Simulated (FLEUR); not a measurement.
**PbTe: 5 runs along one coordinate**

System: PbTe (Pm-3m, 2 atoms in the cell).
Method: Kohn-Sham DFT of a periodic cell, BLYP, all-electron, no spin polarisation (FLEUR MaX-R8.1 (later development tree)).

The 5 runs differ only in the geometry, by an even scaling of the cell at fixed fractional positions. The structure derives from a Materials Project entry.

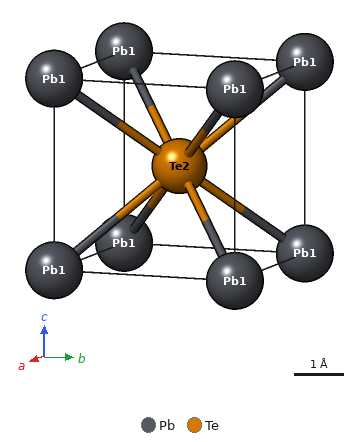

Figure 1. The structure of run 3 (ball-and-stick view of the cell of the calculation, seen slightly off an axis; atoms are numbered from 1 in the order of the input).

**Input of run 3**
```
<?xml version="1.0" encoding="UTF-8" standalone="no"?>
<fleurInput fleurInputVersion="0.39">
   <comment>
      TePb                                                                                                
   </comment>
   <calculationSetup>
      <cutoffs Kmax="4.1" Gmax="12.7" GmaxXC="12.7" numbands="0"/>
      <scfLoop itmax="60" minDistance="0.00001" maxIterBroyd="15" imix="Anderson" alpha="0.05" precondParam="0.0" spinf="2.0" sdNocoIR="T"/>
      <coreElectrons ctail="T" frcor="F" kcrel="0" coretail_lmax="0"/>
      <xcFunctional name="LibXC" relativisticCorrections="F">
         <LibXCName exchange="gga_x_b88" correlation="gga_c_lyp"/>
      </xcFunctional>
      <magnetism jspins="1"/>
      <soc l_soc="F" theta="0.0" phi="0.0" spav="F"/>
      <expertModes spex="0" secvar="F"/>
      <geometryOptimization l_f="F" forcealpha="1.0" forcemix="BFGS" epsdisp="0.00001" epsforce="0.00001"/>
      <ldaU l_linMix="F" mixParam="0.05" spinf="1.0"/>
   </calculationSetup>
   <cell>
      <bzIntegration valenceElectrons="42.0" mode="hist" fermiSmearingEnergy="0.00183747">
         <kPointListSelection listName="default-1"/>
         <!-- k-points included here -->
         <xi:include xmlns:xi="http://www.w3.org/2001/XInclude" href="kpts.xml"> </xi:include>
      </bzIntegration>
      <!-- symmetry operations included here -->
      <xi:include xmlns:xi="http://www.w3.org/2001/XInclude" href="sym.xml"> </xi:include>
      <bulkLattice scale="1.0">
         <bravaisMatrix>
            <row-1>    7.5632263020469592     0.0000000000000000     0.0000000000000000</row-1>
            <row-2>    0.0000000000000000     7.5632263020469592     0.0000000000000000</row-2>
            <row-3>    0.0000000000000000     0.0000000000000000     7.5632263020469592</row-3>
         </bravaisMatrix>
      </bulkLattice>
   </cell>
   <atomSpecies>
      <species name="Lead (Pb)" element="Pb" atomicNumber="82">
         <mtSphere radius="2.66" gridPoints="879" logIncrement="0.015"/>
         <atomicCutoffs lmax="11" lnonsphr="8"/>
         <electronConfig flipSpins="F">
            <coreConfig>(1s1/2) (2s1/2) (2p1/2) (2p3/2) (3s1/2) (3p1/2) (3p3/2) (4s1/2) (3d3/2) (3d5/2) (4p1/2) (4p3/2) (4d3/2) (4d5/2) (4f5/2) (4f7/2) (5s1/2)</coreConfig>
            <valenceConfig>(5p1/2) (5p3/2) (6s1/2) (5d3/2) (5d5/2) (6p1/2) (6p3/2)</valenceConfig>
            <stateOccupation state="(6p1/2)" spinUp="0.333333" spinDown="0.333333"/>
            <stateOccupation state="(6p3/2)" spinUp="0.666667" spinDown="0.666667"/>
         </electronConfig>
         <energyParameters s="6" p="6" d="5" f="5"/>
         <lo type="SCLO" l="1" n="5" eDeriv="0"/>
         <lo type="SCLO" l="1" n="5" eDeriv="1"/>
         <lo type="SCLO" l="0" n="6" eDeriv="2"/>
         <lo type="SCLO" l="2" n="5" eDeriv="2"/>
         <lo type="SCLO" l="3" n="5" eDeriv="2"/>
      </species>
      <species name="Tellurium (Te)" element="Te" atomicNumber="52">
         <mtSphere radius="2.66" gridPoints="879" logIncrement="0.015"/>
         <atomicCutoffs lmax="11" lnonsphr="8"/>
         <electronConfig flipSpins="F">
            <coreConfig>(1s1/2) (2s1/2) (2p1/2) (2p3/2) (3s1/2) (3p1/2) (3p3/2) (4s1/2) (3d3/2) (3d5/2)</coreConfig>
            <valenceConfig>(4p1/2) (4p3/2) (5s1/2) (4d3/2) (4d5/2) (5p1/2) (5p3/2)</valenceConfig>
            <stateOccupation state="(5p1/2)" spinUp="0.666667" spinDown="0.666667"/>
            <stateOccupation state="(5p3/2)" spinUp="1.333333" spinDown="1.333333"/>
         </electronConfig>
         <energyParameters s="5" p="5" d="5" f="4"/>
         <lo type="SCLO" l="1" n="4" eDeriv="0"/>
         <lo type="SCLO" l="1" n="4" eDeriv="1"/>
         <lo type="SCLO" l="2" n="4" eDeriv="0"/>
         <lo type="SCLO" l="2" n="4" eDeriv="1"/>
         <lo type="SCLO" l="0" n="5" eDeriv="2"/>
         <lo type="SCLO" l="3" n="4" eDeriv="2"/>
      </species>
   </atomSpecies>
   <atomGroups>
      <atomGroup species="Lead (Pb)">
         <relPos label="                   1">.0000000000 .0000000000 .0000000000</relPos>
         <force calculate="T" relaxXYZ="TTT"/>
      </atomGroup>
      <atomGroup species="Tellurium (Te)">
         <relPos label="                   2">1.000/2.000 1.000/2.000 1.000/2.000</relPos>
         <force calculate="T" relaxXYZ="TTT"/>
      </atomGroup>
   </atomGroups>
   <output dos="F" band="F" slice="F">
      <checks vchk="F" cdinf="F"/>
      <bandDOS minEnergy="-.5*Htr" maxEnergy="0.5*Htr" sigma="0.015" storeEVData="T"/>
      <vacuumDOS vacdos="F" integ="F" star="F" nstars="0" locx1="0.0" locy1="0.0" locx2="0.0" locy2="0.0" nstm="0" tworkf="0.0"/>
      <unfoldingBand unfoldBand="F" supercellX="1" supercellY="1" supercellZ="1"/>
      <plotting iplot="0" polar="F">
         <plot TwoD="T" vec1="  1.0  0.0  0.0" vec2="  0.0  1.0  0.0" vec3="  0.0  0.0  1.0" zero="  0.0  0.0  0.0" file="plot"/>
      </plotting>
      <chargeDensitySlicing numkpt="0" minEigenval="0.0" maxEigenval="0.0" nnne="0" pallst="F"/>
      <specialOutput eonly="F"/>
      <moessbauerParams electricFieldGradient="T" isomerShift="T" coreHyperfine="T" valenceHyperfine="T"/>
      <magneticCircularDichroism mcd="F" energyLo="-10.0" energyUp="0.0"/>
   </output>
  <!-- We include the file relax.xml here to enable relaxations (see documentation) -->
  <xi:include xmlns:xi="http://www.w3.org/2001/XInclude" href="relax.xml"> <xi:fallback/> </xi:include>
</fleurInput>
```

Run 4 has the same physical settings and fractional positions; its lattice vectors (Å) are:
```
   4.054955    0.000000    0.000000
   0.000000    4.054955    0.000000
   0.000000    0.000000    4.054955
```

**Results, with one run withheld**

| run | volume per atom (Å³) | free energy per atom, from the lowest run given (meV) |
| --- | --- | --- |
| 1 | 30.132 | 88.23 |
| 2 | 30.773 | 62.88 |
| 3 | 32.055 | 25.51 |
| 4 | 33.337 | ? |
| 5 | 33.978 | 0.00 |

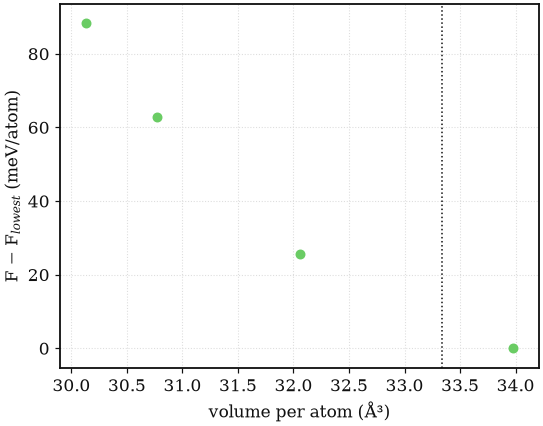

Figure 2. Free energy per atom of the runs given; the dotted line marks run 4.

What should run 4 give?

A quadratic polynomial in V^(−2/3) (the Birch–Murnaghan form), fitted to the 4 runs given, misses them by at most 0.23 meV per atom. With x = V^(−2/3) − 0.09988 Å⁻², it reads F = 34.639 + 12326 x + 1.0351e+06 x² (meV per atom). At run 4 it gives 5.03 meV per atom, and the run itself gives 4.85. The fit has no minimum inside this range.

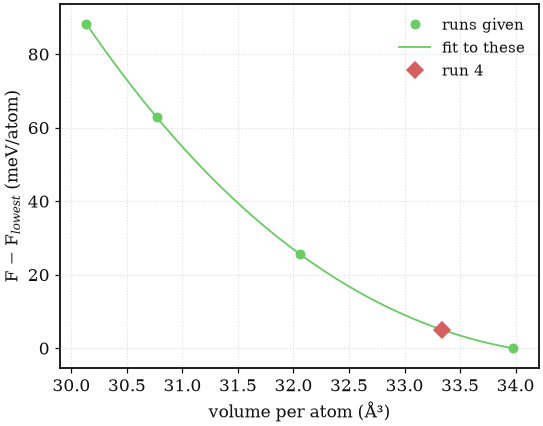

Figure 3. The fit and the withheld run.

**Output (run 4)**
```
Welcome to FLEUR        (www.flapw.de)
      MaX-Release 8.1          (www.max-centre.eu)
 func_ids         131         106         131         106
The functional 'Becke 88' is an exchange functional, it belongs to the 'GGA' family and is defined in the reference(s):
[1] A. D. Becke.,  Phys. Rev. A 38, 3098 (1988)
The functional 'Lee, Yang & Parr' is a correlation functional, it belongs to the 'GGA' family and is defined in the reference(s):
[1] C. Lee, W. Yang, and R. G. Parr.,  Phys. Rev. B 37, 785 (1988)
[2] B. Miehlich, A. Savin, H. Stoll, and H. Preuss.,  Chem. Phys. Lett. 157, 200 (1989)
 Using same functional for VXC and EXC

 ========== k-point set info ==========
 Selected k-point list: default-1
 k-point list type: mesh
 7 x 7 x 7
 Number of k points: 20

 ------------Calculation Setup---------------------------
 Number of MPI-tasks      :            1
 Number of PE/node        :            1
 Number of OMP-threads    :            1
 Most efficient MPI parallelization for:
           1           2           4           5          10          20
 Additional eigenvalue parallelization possible
 Number of basis functions:          617
 Approximate size of matrices (H+S) per k-point:         0.006 GB
 --------------------------------------------------------

 Iteration:     1   Distance:      38.57455153 me/bohr^3

 Iteration:     2   Distance:      36.55376093 me/bohr^3

 Iteration:     3   Distance:       8.93303223 me/bohr^3

 Iteration:     4   Distance:       4.39362865 me/bohr^3

 Iteration:     5   Distance:       1.52295288 me/bohr^3

 Iteration:     6   Distance:       1.50381312 me/bohr^3

 Iteration:     7   Distance:       0.23423632 me/bohr^3

 Iteration:     8   Distance:       0.10968362 me/bohr^3

 Iteration:     9   Distance:       0.02916951 me/bohr^3

 Iteration:    10   Distance:       0.01861005 me/bohr^3

 Iteration:    11   Distance:       0.01683885 me/bohr^3

 Iteration:    12   Distance:       0.00096974 me/bohr^3

 Iteration:    13   Distance:       0.00090203 me/bohr^3

 Iteration:    14   Distance:       0.00035106 me/bohr^3

 Iteration:    15   Distance:       0.00007299 me/bohr^3

 Iteration:    16   Distance:       0.00006020 me/bohr^3

 Iteration:    17   Distance:       0.00001725 me/bohr^3

 Iteration:    18   Distance:       0.00000647 me/bohr^3

 ********************************************************************
 Run finished successfully
 Stop message:
   all done
 ********************************************************************
```

Notes: Spin–orbit coupling is left out, which matters for Pb.

Wall-clock times with 2 atoms in the input: BLYP equation of state (4 runs), 38 to 46 s each; BLYP band structure, 47 s. They ran on one thread of Arm Neoverse V2. Launch command of the longest: `inpgen -f crystal.txt -profile fastHighL; fleur_MPI; fleur_MPI (bands)`. Each time covers all that its run computed. The hosts were shared, so the times are rough.
